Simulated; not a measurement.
# Magnetic order in a calculation of KCrO₂

KCrO₂ (space group P6₃/mmc, No. 194). Collinear spins, PBE+U. Red arrows stand for moments up, blue ones for moments down; the arrows' direction in space is only a way to draw them. Other atoms are drawn small. Thin lines mark a cell that repeats in the calculation.

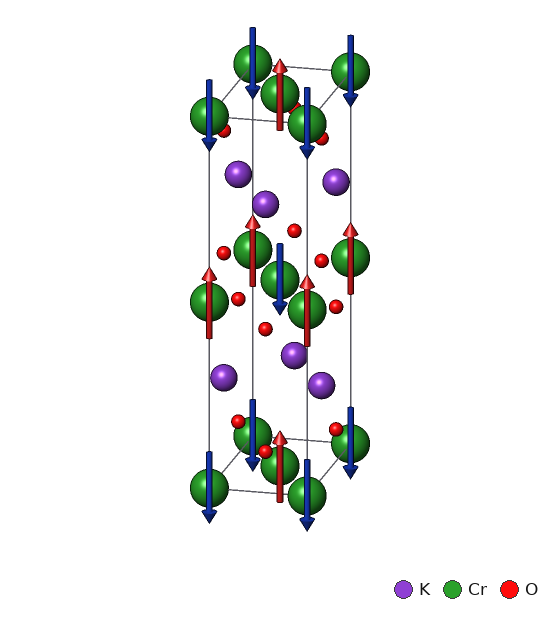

The Cr atoms carry 2.45 μB each, as the program attributes them to the atoms. Counted once each, as many moments point up as down, so the order is antiferromagnetic; the picture shows some atoms more than once. Seen from any one Cr atom, of the 6 Cr at 3.06 Å, 2 are parallel and 4 antiparallel; of the 6 Cr at 5.30 Å, 2 are parallel and 4 antiparallel; both Cr at 5.93 Å are antiparallel. One run doesn't tell whether another order has a lower energy.

Run time: 24 s on 4 threads of Arm Neoverse V1, shared host (SCF, PBE+U, spin-polarised, KCrO2, 16 atoms, k-mesh 8×4×2, cutoff 420 eV).
